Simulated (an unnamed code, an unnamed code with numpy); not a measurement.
# ZnO (zincite): band edges against volume, part 4 of 4

Wanted: the band edges of ZnO (zincite) over a range of volumes.

unnamed code; DFT PBE, scalar-relativistic, plane waves, PAW.

So far, gap on the ground-state mesh (eV): step 2 (run at the given cell) 0.804; step 8 (effective masses, V/V0 1.03) 0.752; step 11 (curvature at the band edges, V/V0 0.97) 0.838; step 14 (effective masses, V/V0 0.94) 0.882; step 17 (curvature at the band edges, V/V0 0.9) 0.941.

## Step 19: Band mesh and path, V/V0 0.85

Contents of input.yaml:

```yaml
crystal:
  lattice:
    - [3.0704733389, 0.0, 0.0]
    - [-1.5352366694, 2.6591079131, 0.0]
    - [0.0, 0.0, 4.9552990506]
  atoms:
    - { symbol: Zn, position: [0.3333333333, 0.6666666667, 0.5000855691] }
    - { symbol: Zn, position: [0.6666666667, 0.3333333333, 8.55691e-05] }
    - { symbol: O, position: [0.6666666667, 0.3333333333, 0.3789244309] }
    - { symbol: O, position: [0.3333333333, 0.6666666667, 0.8789244309] }
kpoints:
  mp_grid: { grid: [9, 9, 6] }
  band_path:
    path:
      - [[0.0, 0.0, 0.0], [0.5, 0.0, 0.0], [0.33333333, 0.33333333, 0.0], [0.0, 0.0, 0.0], [0.0, 0.0, 0.5], [0.5, 0.0, 0.5], [0.33333333, 0.33333333, 0.5], [0.0, 0.0, 0.5]]
      - [[0.5, 0.0, 0.5], [0.5, 0.0, 0.0]]
      - [[0.33333333, 0.33333333, 0.5], [0.33333333, 0.33333333, 0.0]]
    npoints: 8
hamiltonian:
  xc: pbe
scf:
  occupations: { method: gaussian, width: 0.01 }
  n_extra_bands: 10
output:
  eigenvalues: true
  boltztrap: { nscf_kmesh: [18, 18, 8] }
checkpoint:
  read: start.run
  write: ck
  compress: false
  write_wavefunctions: false
  write_every: 100000
```

Run with:

```sh
> dft run input.yaml --threads 4 --pin off --max-ram 8192MiB --backend cpu --events-out ev --progress --plain --runs-dir out
```

Numbers of over 12 decimals in the logs are rounded to 6 here.

Log:

```text
[...]
Crystal: 4 atoms, lattice volume = 40.459 Å³
Basis set: ecut = 420 eV, 785 PW (Γ)
Bands: 28, of which v1, the nominal top of the filled ones, is band 18 counted from 1 (17 counted from 0)
Symmetry: 12 space group operations
[...]
k-points: 48 of 486 (time reversal used)
[...]
--- Band table (eV; the first three rows and the last of 48) ---
  k-point 0: bands = [... 14 lower, 8.9287, 9.7743, 9.9265, 9.9265, 10.9428, 15.7671, 18.6396, 23.6876, ... 6 higher]
  k-point 1: bands = [... 14 lower, 8.9957, 9.2500, 9.8603, 9.8603, 11.5713, 15.4809, 18.8804, 23.6801, ... 6 higher]
  k-point 2: bands = [... 14 lower, 9.1794, 9.1794, 9.6793, 9.6793, 12.6363, 14.7453, 19.5480, 22.1027, ... 6 higher]
  k-point 47: bands = [... 14 lower, 6.7235, 6.7235, 8.3273, 8.3273, 18.1496, 18.1496, 18.6004, 18.6004, ... 6 higher]
[key lines of the parts left out:]
SCF converged after 2 iterations
Free energy (F): -7772.781119 eV
Fermi energy:    10.434695 eV
```

It took 6.3 s on 4 threads of Arm Neoverse V1, shared host; peak memory 0.37 GiB; 24 s of CPU time.

## Step 20: Effective masses, V/V0 0.85

input.yaml, the sections that differ from step 19:

```yaml
kpoints:
  mp_grid: { grid: [9, 9, 6] }
output:
  eigenvalues: true
  eigenstates:
    kpoints:
      - [0.0, 0.0, 0.0]
      - [0.003909448, -0.001954724, 0.0]
      - [0.0, 0.003385681, 0.0]
      - [0.0, 0.0, 0.006309283]
      - [0.002764397, 0.00101184, 0.0]
      - [0.002764397, -0.003776237, 0.0]
      - [0.002764397, -0.001382199, 0.004461337]
      - [0.002764397, -0.001382199, -0.004461337]
      [... 98 more points cut here ...]
# crystal, hamiltonian, scf, checkpoint: as in step 19
```

Log:

```text
[...]
Crystal: 4 atoms, lattice volume = 40.459 Å³
Basis set: ecut = 420 eV, 785 PW (Γ)
Bands: 28, of which v1, the nominal top of the filled ones, is band 18 counted from 1 (17 counted from 0)
Symmetry: 12 space group operations
[...]
k-points: 48 of 486 (time reversal used)
[...]
--- Band table (eV; the first three rows and the last of 48) ---
  k-point 0: bands = [... 14 lower, 8.9287, 9.7743, 9.9265, 9.9265, 10.9428, 15.7671, 18.6396, 23.6876, ... 6 higher]
  k-point 1: bands = [... 14 lower, 8.9957, 9.2500, 9.8603, 9.8603, 11.5713, 15.4809, 18.8804, 23.6801, ... 6 higher]
  k-point 2: bands = [... 14 lower, 9.1794, 9.1794, 9.6793, 9.6793, 12.6363, 14.7453, 19.5480, 22.1027, ... 6 higher]
  k-point 47: bands = [... 14 lower, 6.7235, 6.7235, 8.3273, 8.3273, 18.1496, 18.1496, 18.6004, 18.6004, ... 6 higher]
[key lines of the parts left out:]
SCF converged after 2 iterations
Free energy (F): -7772.781119 eV
Fermi energy:    10.434695 eV
```

The job ended after 3.8 s (4 threads; peak memory 0.37 GiB; 14 s of CPU time).

Principal masses from central differences at 0.008 and 0.03 1/Å; none where several bands meet, where no mass tensor could be fitted or where the gap at the point is too small for a parabola. Band extrema:

| band | point | k1 | k2 | k3 | valleys in the zone | degeneracy | E - E_VBM (eV) | direct gap there (eV) | m1 (m_e) | m2 (m_e) | m3 (m_e) | DOS mass of one valley (m_e) | conductivity mass (m_e) | non-parabolicity (1/eV) |
| --- | --- | --- | --- | --- | --- | --- | --- | --- | --- | --- | --- | --- | --- | --- |
| conduction | Γ | 0 | 0 | 0 | 1 | 1 | 1.016 | 1.016 | 0.185 | 0.185 | 0.187 | 0.186 | 0.186 | - |
| valence | Γ | 0 | 0 | 0 | 1 | 2 | 0 | 1.016 | - | - | - | - | - | - |

At V/V0 = 0.85 the gap is 1.02 eV, from Γ to Γ, against 0.94 eV (Γ to Γ) at 0.9.

## Step 21: The series

This step: DFT PBE, scalar-relativistic, plane waves, PAW (unnamed code with numpy post-processing).

Series, by row:

| V/V0 | pressure (GPa) | gap (eV) | VBM | CBM | electron conductivity mass (m_e) | hole conductivity mass (m_e) |
| --- | --- | --- | --- | --- | --- | --- |
| 1.06 | -2.82 | 0.7093 | Γ | Γ | 0.13 | 2.17 |
| 1.03 | 0.74 | 0.7523 | Γ | Γ | 0.137 | 2.1 |
| 0.97 | 9.79 | 0.8379 | Γ | Γ | 0.153 | 1.96 |
| 0.94 | 15.52 | 0.8819 | Γ | Γ | 0.163 | 1.9 |
| 0.9 | 24.74 | 0.9415 | Γ | Γ | 0.171 | 1.83 |
| 0.85 | 39.51 | 1.016 | Γ | Γ | 0.186 | 1.74 |

Table of gap by pressure:

| pressure (GPa) | gap (eV) |
| --- | --- |
| -2.8 | 0.709 |
| 0.7 | 0.752 |
| 9.8 | 0.838 |
| 15.5 | 0.882 |
| 24.7 | 0.942 |
| 39.5 | 1.02 |

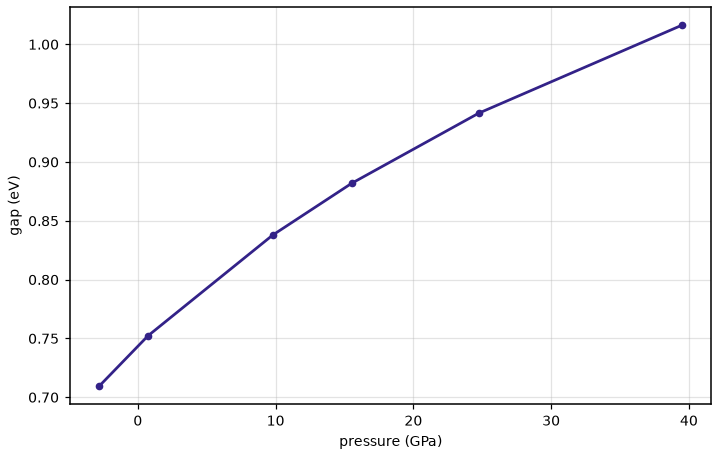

Gap, plotted against pressure.

## Step 22: What came out

| Item | Value |
| --- | --- |
| V/V0, first and last | 1.06 and 0.85 |
| pressure (GPa), first and last | -2.82 and 39.51 |
| gap (eV), first and last | 0.7093 and 1.016 |
| electron conductivity mass (m_e), first and last | 0.13 and 0.186 |
| hole conductivity mass (m_e), first and last | 2.17 and 1.74 |

What this shows: A parabola through the 4 points from -2.8 to 15.5 GPa with the conduction minimum at Γ gives a gap of 0.74 eV and a slope of 11 meV/GPa at zero pressure. The gap opens with pressure over the whole range. A real crystal may change phase within this range. Semilocal functionals usually give gaps that are too small, and light masses that are too light along with them. Heavy hole masses rest on level differences of a few meV, which the changing plane-wave count disturbs at this cutoff; they can be off by a quarter.

[Launcher and loader lines and one remark on files are left out of these logs.]

[Logs are printed without paths, hosts, clocks, repeated set-up lines and the standing remarks that a program may print on its own settings, such as how far it seeks lower states.]

[Hosts, paths, dates, database ids (printed as entryN), source tags and the programs' standing remarks are cut or masked in the printed files.]
